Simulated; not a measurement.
# How W₂C reflects light

W₂C in the trigonal space group P3̄m1, a = 3.070 Å and c = 4.678 Å. The response was computed with LDA, for independent particles, on a mesh of 15 × 15 × 7 k-points. The carriers enter as a Drude term with a damping of 0.03 eV, which is set by hand. The field points along the optic axis.

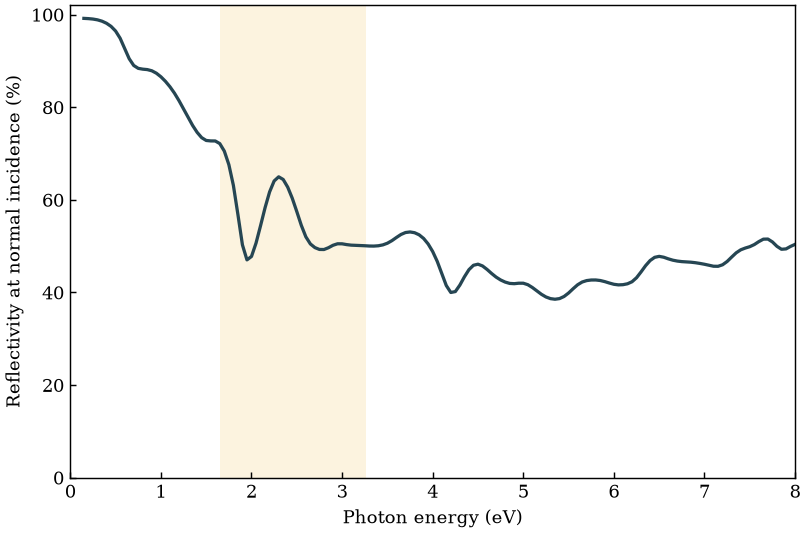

At 0.5 eV the metal reflects 96 % of the light. Within the visible range (shaded) the value runs between 47 and 72 %. The carriers alone would have a plasma energy of 7.9 eV; transitions between bands shape the curve as well.

Local fields are left out. Spin–orbit coupling, sizeable for W, isn't included.

Measured cost: 58 s on 4 threads of Intel Xeon Platinum 8488C (Sapphire Rapids), shared host (SCF and optical response, LDA, W2C, 3 atoms, k-mesh 11×11×6, cutoff 420 eV, dense mesh 15×15×7).
